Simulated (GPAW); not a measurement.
# A GW chain in GPAW: NH4Br (P-43m)

Aim: the G0W0 gap of NH4Br (P-43m) on LDA, step by step.

Main program and level: GPAW 26.7.0; LDA and many-body steps on it, plane waves.

## Step 1: The structure

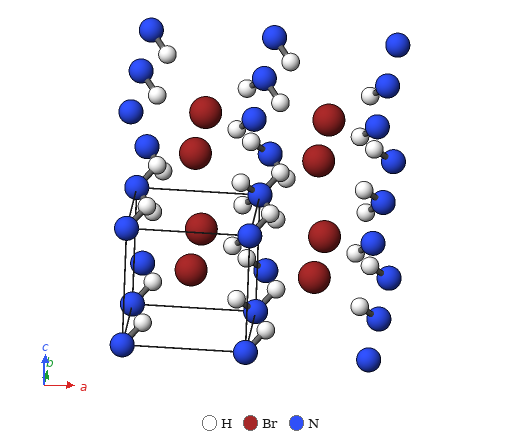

Start, viewed slightly off an axis; hydrogen white, bromine red, nitrogen blue. 2×2×2 cells are drawn. Bonds to atoms that aren't drawn are left out. Some periodic images of atoms are drawn too.

Coordinates:

```cif
data_structure
_symmetry_space_group_name_H-M 'P 1'
_symmetry_Int_Tables_number 1
_cell_length_a 4.0000
_cell_length_b 4.0000
_cell_length_c 4.0000
_cell_angle_alpha 90.000
_cell_angle_beta 90.000
_cell_angle_gamma 90.000
_cell_volume 64.00
loop_
_atom_site_label
_atom_site_type_symbol
_atom_site_fract_x
_atom_site_fract_y
_atom_site_fract_z
_atom_site_occupancy
H1 H 0.14800 0.14800 0.14800 1
H2 H 0.14800 0.85200 0.85200 1
H3 H 0.85200 0.85200 0.14800 1
H4 H 0.85200 0.14800 0.85200 1
Br5 Br 0.50000 0.50000 0.50000 1
N6 N 0.00000 0.00000 0.00000 1
```

The cell and positions come from the Crystallography Open Database and are kept as given unless a step says otherwise.

## Step 2: Ground state

This step: GPAW 26.7.0; DFT, LDA, plane waves, PAW.

The ground-state density comes first.

run.py reads:

```python
import json
import numpy as np
from gpaw.mpi import world
from ase import Atoms
from gpaw import GPAW, PW, FermiDirac

atoms = Atoms(['H', 'H', 'H', 'H', 'Br', 'N'],
    cell=[[4.0000000000, 0.0000000000, 0.0000000000],
      [0.0000000000, 4.0000000000, 0.0000000000],
      [0.0000000000, 0.0000000000, 4.0000000000]],
    scaled_positions=[[0.1480000000, 0.1480000000, 0.1480000000],
      [0.1480000000, 0.8520000000, 0.8520000000],
      [0.8520000000, 0.8520000000, 0.1480000000],
      [0.8520000000, 0.1480000000, 0.8520000000],
      [0.5000000000, 0.5000000000, 0.5000000000],
      [0.0000000000, 0.0000000000, 0.0000000000]],
    pbc=(True, True, True))
calc = GPAW(mode=PW(600),
    xc='LDA',
    kpts={'size': (6, 6, 6), 'gamma': True},
    occupations=FermiDirac(0.001),
    nbands=-9,
    convergence={'density': 1e-6, 'bands': -3},
    maxiter=100,
    txt='gs.txt')
atoms.calc = calc
res = {'energy': atoms.get_potential_energy()}
kpts = calc.get_ibz_k_points()
res['kpts'] = kpts
res['eigenvalues'] = [calc.get_eigenvalues(kpt=k) for k in range(len(kpts))]
res['n_electrons'] = calc.get_number_of_electrons()
calc.write('gs.gpw')

if world.rank == 0:
    with open('result.json', 'w') as f:
        json.dump(res, f, default=lambda x: x.tolist())
```

Launch:

```sh
mpirun -n 4 gpaw python run.py
```

Numbers of over 12 decimals in the logs are rounded to 6 here.

What it wrote:

```text
__  _  _
 | _ |_)|_||  |
 |__||  | ||/\| - 26.7.0

Input parameters:
  mode=PW(ecut=600.0),
  convergence={'density': 1e-06, 'bands': -3},
  kpts=MonkhorstPack(size=(6, 6, 6), gamma=True),
  maxiter=100,
  nbands=-9,
  occupations=Occupations(name='fermi-dirac', width=0.001, fixmagmom=False),
  xc=XC(name='LDA')
  [... matrices ...]
Diagonalizing LCAO Hamiltonian
Converting LCAO to pw mode
   .---------.
  /|H        |
 * |      H  |
 | |   Br    |
 | |         |
 | .-------H-.
 |/H        /
 N---------*

Atoms  # Å, Bohr magnetons
|   | symbol |        x |        y |        z |    initial magnetic moments |
| 0 |      H | 0.592000 | 0.592000 | 0.592000 | ( 0.0000,  0.0000,  0.0000) |
| 1 |      H | 0.592000 | 3.408000 | 3.408000 | ( 0.0000,  0.0000,  0.0000) |
| 2 |      H | 3.408000 | 3.408000 | 0.592000 | ( 0.0000,  0.0000,  0.0000) |
| 3 |      H | 3.408000 | 0.592000 | 3.408000 | ( 0.0000,  0.0000,  0.0000) |
| 4 |     Br | 2.000000 | 2.000000 | 2.000000 | ( 0.0000,  0.0000,  0.0000) |
| 5 |      N | 0.000000 | 0.000000 | 0.000000 | ( 0.0000,  0.0000,  0.0000) |

Unit cell  # Å
| periodic |        x |        y |        z |  lengths |    angles |
|      yes | 4.000000 | 0.000000 | 0.000000 | 4.000000 | 90.000000 |
|      yes | 0.000000 | 4.000000 | 0.000000 | 4.000000 | 90.000000 |
|      yes | 0.000000 | 0.000000 | 4.000000 | 4.000000 | 90.000000 |

Number of symmetries: 24
Symmetry operations  # r_c * U_cc + t_c -> r_c
|    | kind |            matrix            |
|  0 |  E   |  1, 0, 0,  0, 1, 0,  0, 0, 1 |
|  1 |  σ   |  1, 0, 0,  0, 0, 1,  0, 1, 0 |
|  2 |  σ   |  1, 0, 0,  0, 0,-1,  0,-1, 0 |
|  3 |  C2  |  1, 0, 0,  0,-1, 0,  0, 0,-1 |
|  4 |  σ   |  0, 1, 0,  1, 0, 0,  0, 0, 1 |
|  5 |  C3  |  0, 1, 0,  0, 0, 1,  1, 0, 0 |
|  6 |  C3  |  0, 1, 0,  0, 0,-1, -1, 0, 0 |
|  7 |  S4  |  0, 1, 0, -1, 0, 0,  0, 0,-1 |
|  8 |  C3  |  0, 0, 1,  1, 0, 0,  0, 1, 0 |
|  9 |  σ   |  0, 0, 1,  0, 1, 0,  1, 0, 0 |
| 10 |  S4  |  0, 0, 1,  0,-1, 0, -1, 0, 0 |
| 11 |  C3  |  0, 0, 1, -1, 0, 0,  0,-1, 0 |
| 12 |  C3  |  0, 0,-1,  1, 0, 0,  0,-1, 0 |
| 13 |  σ   |  0, 0,-1,  0, 1, 0, -1, 0, 0 |
| 14 |  S4  |  0, 0,-1,  0,-1, 0,  1, 0, 0 |
| 15 |  C3  |  0, 0,-1, -1, 0, 0,  0, 1, 0 |
| 16 |  S4  |  0,-1, 0,  1, 0, 0,  0, 0,-1 |
| 17 |  C3  |  0,-1, 0,  0, 0, 1, -1, 0, 0 |
| 18 |  C3  |  0,-1, 0,  0, 0,-1,  1, 0, 0 |
| 19 |  σ   |  0,-1, 0, -1, 0, 0,  0, 0, 1 |
| 20 |  C2  | -1, 0, 0,  0, 1, 0,  0, 0,-1 |
| 21 |  S4  | -1, 0, 0,  0, 0, 1,  0,-1, 0 |
| 22 |  S4  | -1, 0, 0,  0, 0,-1,  0, 1, 0 |
| 23 |  C2  | -1, 0, 0,  0,-1, 0,  0, 0, 1 |

BZ-sampling:
  Number of BZ points: 216
  Number of IBZ points: 20

  Monkhorst-Pack size: [6, 6, 6]
  Monkhorst-Pack shift: [0.083333, 0.083333, 0.083333]

K-points  # in reciprocal-cell coordinates
|     |                                coordinates |     weight |
|   0 | (  0.00000000,   0.00000000,   0.00000000) | 0.00462963 |
|   1 | (  0.16666667,   0.00000000,   0.00000000) | 0.02777778 |
|   2 | (  0.16666667,   0.16666667,   0.00000000) | 0.05555556 |
|   3 | (  0.16666667,   0.16666667,   0.16666667) | 0.03703704 |
|   4 | (  0.33333333,   0.00000000,   0.00000000) | 0.02777778 |
|   5 | (  0.33333333,   0.16666667,   0.00000000) | 0.11111111 |
|   6 | (  0.33333333,   0.16666667,   0.16666667) | 0.11111111 |
|   7 | (  0.33333333,   0.33333333,   0.00000000) | 0.05555556 |
|   8 | (  0.33333333,   0.33333333,   0.16666667) | 0.11111111 |
|   9 | (  0.33333333,   0.33333333,   0.33333333) | 0.03703704 |
| ... |                                            |            |
|  19 | (  0.50000000,   0.50000000,   0.50000000) | 0.00462963 |

Plane wave coefficients: 2176
Cutoff: 600.0 eV

Spin-components: 1 (collinear spins)
Bands:           17
Projectors:      22
Spin-degeneracy: 2
Datatype:        complex128

  Storage: CPU
  Wave functions: 11_440_320 bytes (2_860_080 per core)
  Projectors: 18_842_880 bytes (4_710_720 per core)
  [... matrices ...]
Parallelization:
  kpt:    4
  domain: 1
  band:   1

Density:
  Valence electrons: 16.0
  Components: 1
  Grid points: [24 24 24]
  Charge: 0.0  # |e|

Potential:
  Grid points: [24 24 24]

species:
  H:
    name:    Hydrogen
    Z:       1.0
    valence: 1
    core:    0
    charge:  0.0  # [|e|]
    compensation charges:
      type: gauss
      rc: 0.15  # [Å]
      lmax: 2
    cutoffs:
      filter: 0.85  # [Å]
      core: 0.53  # [Å]
    projectors
    | kind |    occ | energy [eV] | rcut [Å] |
    |   1s |  1.000 |      -6.353 |    0.476 |
    |    s |        |      20.858 |    0.476 |
    |    p |        |       0.000 |    0.476 |

    Using partial waves for H as LCAO basis

  Br:
    name:    Bromine
    Z:       35.0
    valence: 7
    core:    28
    charge:  0.0  # [|e|]
    compensation charges:
      type: gauss
      rc: 0.35  # [Å]
      lmax: 2
    cutoffs:
      filter: 1.98  # [Å]
      core: 2.38  # [Å]
    projectors
    | kind |    occ | energy [eV] | rcut [Å] |
    |   4s |  2.000 |     -20.306 |    1.111 |
    |   4p |  5.000 |      -8.003 |    1.111 |
    |    s |        |       6.906 |    1.111 |
    |    p |        |      19.208 |    1.111 |
    |    d |        |       0.000 |    1.111 |

    Using partial waves for Br as LCAO basis

  N:
    name:    Nitrogen
    Z:       7.0
    valence: 5
    core:    2
    charge:  0.0  # [|e|]
    compensation charges:
      type: gauss
      rc: 0.18  # [Å]
      lmax: 2
    cutoffs:
      filter: 1.11  # [Å]
      core: 0.96  # [Å]
    projectors
    | kind |    occ | energy [eV] | rcut [Å] |
    |   2s |  2.000 |     -18.420 |    0.603 |
    |   2p |  3.000 |      -7.237 |    0.529 |
    |    s |        |       8.791 |    0.603 |
    |    p |        |      19.974 |    0.529 |
    |    d |        |       0.000 |    0.577 |

    Using partial waves for N as LCAO basis

Reference energy: -72331.934665  # eV

eigensolver:
  PPCG
  Converge bands: -3
  niter=2

density mixing:
  MSR1-Mixer
  Pratt-step length: 0.05
  Maximum mixing coefficient: 0.75
  Old densities: 10
  SVD Regularization: 0.005
  Good broyden scale: 1.0
  Trust region scale: 1.0
  Backstep threshold: 4.0
  History deletion threshold: 6.0
  Fourier metric: weight=20.0, sigma=0.015

occupation numbers:
  Fermi-Dirac:
    width: 0.0010  # eV

poisson solver:
  ecut: 4800.0  # eV

xc functional:
  name: None

Initialization done in: 0.750 s

convergence criteria:
- Maximum integral of absolute [dens]ity change: 1e-06 electrons / valence electron
- Maximum [total energy] change in last 3 cyles: 0.0005 eV / valence electron
- Maximum integral of absolute [eigenst]ate change: 4e-08 eV^2 / valence electron
maximum number of iterations: 100

SCF iterations
|iter     |     time |      energy | eigst |  dens |
|iter:   1|  |  -30.405882 | +1.83 |       |
|iter:   2|  |  -29.998256 | +0.23 | -0.76 |
|iter:   3|  |  -28.488460 | -0.20 | -0.79 |
|iter:   4|  |  -28.467459 | -1.67 | -1.38 |
|iter:   5|  |  -28.462411 | -2.66 | -1.75 |
|iter:   6|  |  -28.462328c| -4.30 | -2.63 |
|iter:   7|  |  -28.462333c| -5.71 | -2.99 |
|iter:   8|  |  -28.462333c| -7.43c| -4.11 |
|iter:   9|  |  -28.462333c| -7.79c| -4.56 |
|iter:  10|  |  -28.462333c| -8.55c| -5.97 |
|iter:  11|  |  -28.462333c| -9.22c| -6.43c|

Converged in 11 steps
SCF loop duration: 2.919 s (0.265 s/step)
Energy contributions relative to reference atoms: (reference = -72331.934665)
  [... matrices ...]
Energy contributions:
  Kinetic:          30.873657
  Coulomb:         -33.792333
  Zero:              0.003669
  External:          0.000000
  Xc:              -25.547326
  Entropy:          -0.000000
  Spinorbit:         0.000000
  ----------------------------
  Free energy:     -28.462333
  Extrapolated:    -28.462333

dipole moment: (-9.883908, -9.883908, -9.883908)  # |e|*Ang

Fermi level: 2.110
Eigenvalues  # (at kpt = [0.000, 0.000, 0.000])
| band index |      eig [eV] | occ [0-2] |
|          0 |       -18.009 |     2.000 |
|          1 |       -12.572 |     2.000 |
|          2 |        -7.348 |     2.000 |
|          3 |        -7.348 |     2.000 |
|          4 |        -7.348 |     2.000 |
|          5 |         0.065 |     2.000 |
|          6 |         0.065 |     2.000 |
|          7 |         0.065 |     2.000 |
|          8 |         4.089 |     0.000 |
|          9 |         6.782 |     0.000 |
|         10 |         6.782 |     0.000 |
|         11 |         9.901 |     0.000 |
|         12 |         9.901 |     0.000 |
|         13 |         9.901 |     0.000 |
|         14 |        14.549 |     0.000 |
|         15 |        14.549 |     0.000 |
|         16 |        14.549 |     0.000 |

Gap: 3.937 eV
Transition (v -> c):
  (s=0, k=16, n=7, [0.50, 0.50, 0.00]) -> (s=0, k=0, n=8, [0.00, 0.00, 0.00])
Direct/indirect transitions are different
Direct gap: 4.025 eV
Transition at: (s=0, k=0, n=7, [0.00, 0.00, 0.00])
# Writing to gs.gpw (mode='')
  [... matrices ...]
```

Wall time 5.2 s (4 MPI ranks of Arm Neoverse V2, shared host); peak memory 0.75 GiB.

Numbers from this step:

```
total energy               : -28.46 eV
gap                        : 3.937 eV
k of the valence top       : 0.5, 0.5, 0
k of the conduction bottom : 0, 0, 0
least direct gap           : 4.025 eV
```

The gap is indirect, with the least direct gap 0.09 eV higher.

## Step 3: Empty states on the mesh, 4×4×4 mesh, 155 bands

The sums over transitions need many empty states on a uniform mesh; this step solves for them.

run.py reads:

```python
import json
import numpy as np
from gpaw.mpi import world
from gpaw import GPAW

calc = GPAW('gs.gpw').fixed_density(kpts={'size': (4, 4, 4), 'gamma': True},
    parallel={'domain': 1, 'band': 1},
    txt='nscf.txt')
calc.diagonalize_full_hamiltonian(nbands=155)
calc.write('full.gpw', mode='all')
res = {}
kpts = calc.get_ibz_k_points()
res['kpts'] = kpts
res['eigenvalues'] = [calc.get_eigenvalues(kpt=k) for k in range(len(kpts))]
res['n_electrons'] = calc.get_number_of_electrons()

if world.rank == 0:
    with open('result.json', 'w') as f:
        json.dump(res, f, default=lambda x: x.tolist())
```

Launch:

```sh
mpirun -n 4 gpaw python run.py
```

What it wrote:

```text
Diagonalizing LCAO Hamiltonian
Converting LCAO to pw mode
convergence criteria:
- Maximum integral of absolute [eigenst]ate change: 4e-08 eV^2 / valence electron
maximum number of iterations: 100

SCF iterations
|iter     |     time |      energy | eigst |  dens |
|iter:   1|  |             | +1.81 |       |
|iter:   2|  |             | +0.29 |       |
|iter:   3|  |             | -0.08 |       |
|iter:   4|  |             | -1.72 |       |
|iter:   5|  |             | -3.67 |       |
|iter:   6|  |             | -5.24 |       |
|iter:   7|  |             | -6.44 |       |
|iter:   8|  |             | -7.44c|       |
SCF steps: 8
  __  _  _
 | _ |_)|_||  |
 |__||  | ||/\| - 26.7.0

Input parameters:
  mode=PW(ecut=600.0),
  convergence={'density': 1e-06, 'bands': -3},
  gpts=array([24, 24, 24]),
  kpts=MonkhorstPack(size=(4, 4, 4), gamma=True),
  maxiter=100,
  nbands=17,
  occupations=Occupations(name='fermi-dirac', width=0.001, fixmagmom=False),
  parallel={'domain': 1, 'band': 1},
  xc=XC(name='LDA')
Matrix size: 2120x2120
# Writing to full.gpw (mode='all')
  [... matrices ...]

timing:  # [seconds]
  Total: 28.903  # ━━━━━━━━━━━━━━━━━━━━━━━━━━━━━━━━━━━━━━━━━━━━━━━━━━━━━━━━━━
```

It took 32 s on 4 MPI ranks; peak memory 2.1 GiB.

This step gave:

```
gap                                                           : 3.937 eV
k of the valence top                                          : 0.5, 0.5, 0
k of the conduction bottom                                    : 0, 0, 0
least direct gap                                              : 4.025 eV
k points computed                                             : 10
lowest point of the top converged band, above the valence top : 94.4635 eV
```

On this mesh the gap is 3.937 eV.

[end of part 1 of 2]

[Paths, hosts, dates, memory and timing lines, banners, echoed tables and standing remarks are left out of the program output.]

[Logs are printed without paths, hosts, clocks, repeated set-up lines and the standing remarks that a program may print on its own settings, such as how far it seeks lower states.]

[Runs of the session that timed out or met a known fault of the program may be left out.]

[Hosts, paths, dates, database ids (printed as entryN), source tags and the programs' standing remarks are cut or masked in the printed files.]
